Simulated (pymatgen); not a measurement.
# X-ray and neutron powder patterns of RuN

RuN in the cubic space group F4̄3m, with a = 4.564 Å (computed by DFT). The two patterns below are simulations from the same structure, for Cu Kα radiation (1.5418 Å) and neutrons of 2.41 Å (without magnetic scattering). The axis d doesn’t depend on the wavelength, so lines of the same planes stand at the same place.

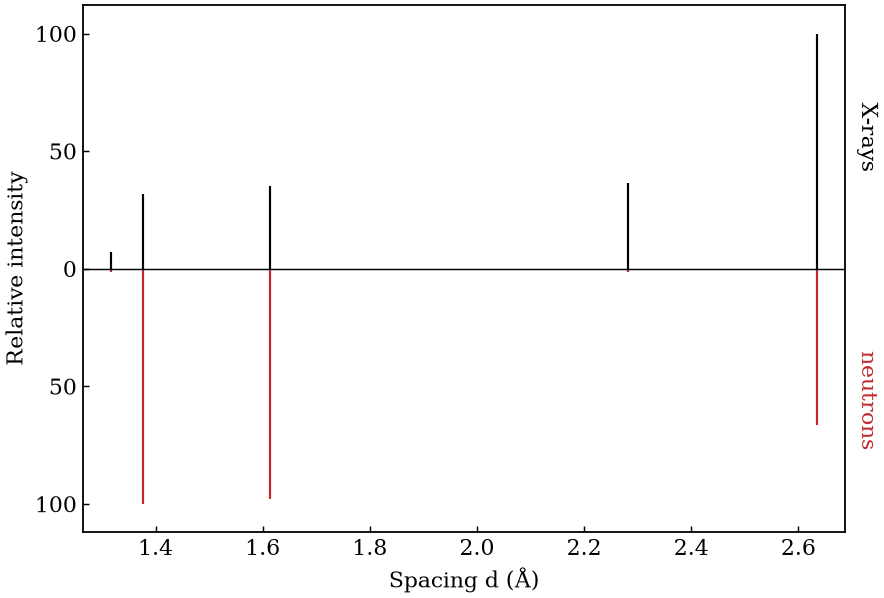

In the range that both cover, (111) (d = 2.635 Å) is the strongest line with X-rays and (311) (d = 1.376 Å) with neutrons. (311) goes from 32 % with X-rays to 100 % with neutrons. (200) goes from 37 % with X-rays to 2 % with neutrons. X-rays scatter from electrons, so Ru with 44 of them outweighs N with 7, and the atoms' scattering falls off towards small d. Neutrons scatter from nuclei, without such a fall-off, and with scattering lengths that have nothing to do with the number of electrons: 7.0 fm for Ru and 9.4 fm for N. The X-ray pattern was computed with B factors of 0.9 to 1.4 Å², the neutron pattern with the atoms at rest. Both patterns are scaled to their strongest line in the range shown; lines under about 1 % are missing. The structure is taken as given: this run doesn't tell whether it is the form that the compound takes at room conditions.

Wall times of the underlying runs (pymatgen, RuN), all on 1 thread of Arm Neoverse V1, shared host:

| run | wall time |
| --- | --- |
| X-ray powder pattern | 1.8 s |
| neutron powder pattern | 1.7 s |
